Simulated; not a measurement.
# Simulated emission lines of CsCaF₃

CsCaF₃ (space group P1, No. 1), a = 7.830 Å, b = 7.830 Å, c = 7.830 Å, α = 109.5°, β = 109.5° and γ = 109.5°. Calculated with the LDA functional (a plane-wave cutoff of 420 eV and 4 × 4 × 4 k-points). Each emission line was made from the density of states around the emitting atom, broadened by 0.3 eV (Gaussian, full width), by the core hole's lifetime and by 0.08 eV more for each eV of depth, for the lifetime of the hole that is left in the band, without transition matrix elements; energies count from the valence-band top, not from the core level.

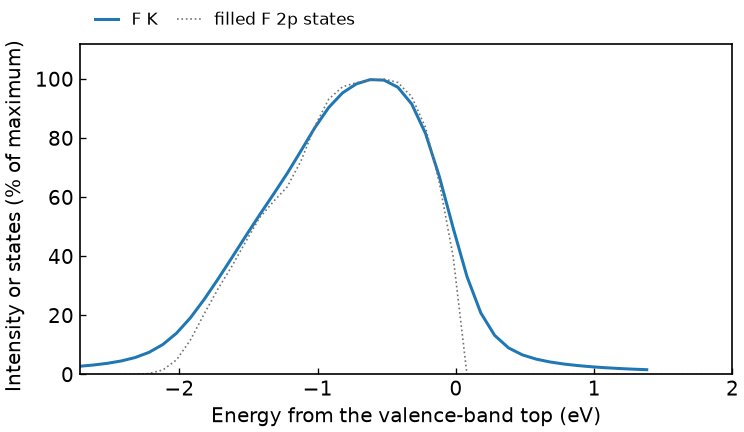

The maximum: F K at −0.6 eV. Each line shows only some of the states around its own atom: F K the p states of F.

The run says nothing on whether this crystal structure is the stable one.

Measured cost: 3.3 min on 2 threads of Arm Neoverse V2, shared host (SCF, states at listed k-points and DOS, LDA, CsCaF3, 20 atoms, k-mesh 4×4×4, cutoff 420 eV).
